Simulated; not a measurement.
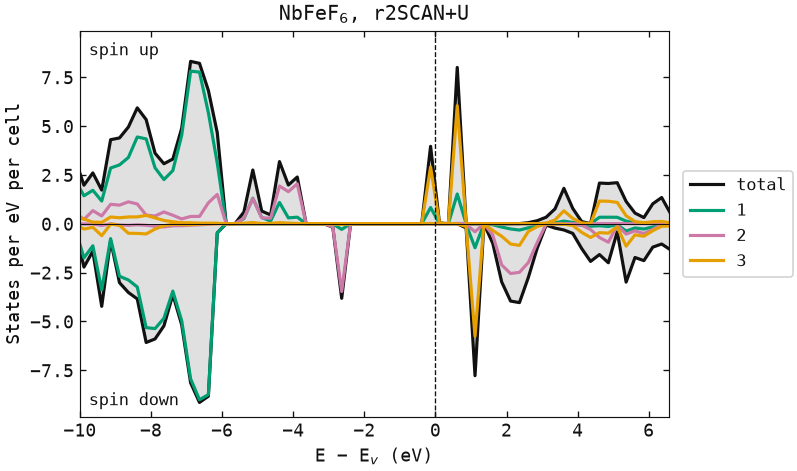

Density of states. Energies are counted from the top of the valence band. The partial curves are projected on Löwdin-orthogonalised atomic shells. Spin-down states are drawn negative.

The material is NbFeF6, space group R-3 (No. 148), 8 atoms in the cell, a database entry, rescaled.

DFT with r2SCAN, PAW plane waves, U = 4.8 eV, J = 0.88 eV on Fe d, spin-polarised, 4×4×4 k mesh, 500 eV cutoff, Fermi-Dirac smearing of 0.1 eV.

Question: Assign each number in the legend. The candidates: F 2p, Fe 3d, Nb 4d.

Answer: 1 is F 2p; 2 is Fe 3d; 3 is Nb 4d.

Question: Is there a gap at the Fermi level, and how wide?

Answer: There is a gap; over the k points computed it is 0.56 eV.

Gaps of Fe, Co and Ni magnets come out somewhat low on these PAW datasets. This magnetic state lies 6 meV an atom above the lowest one found. The run kept no symmetry, so the electronic state (orbital or magnetic order) can be less symmetric than the lattice. The cell is at 8 GPa in this functional.

The run behind this (8 atoms in its input) took 3.2 min of wall time on one thread (processor not recorded). The program was a development build.
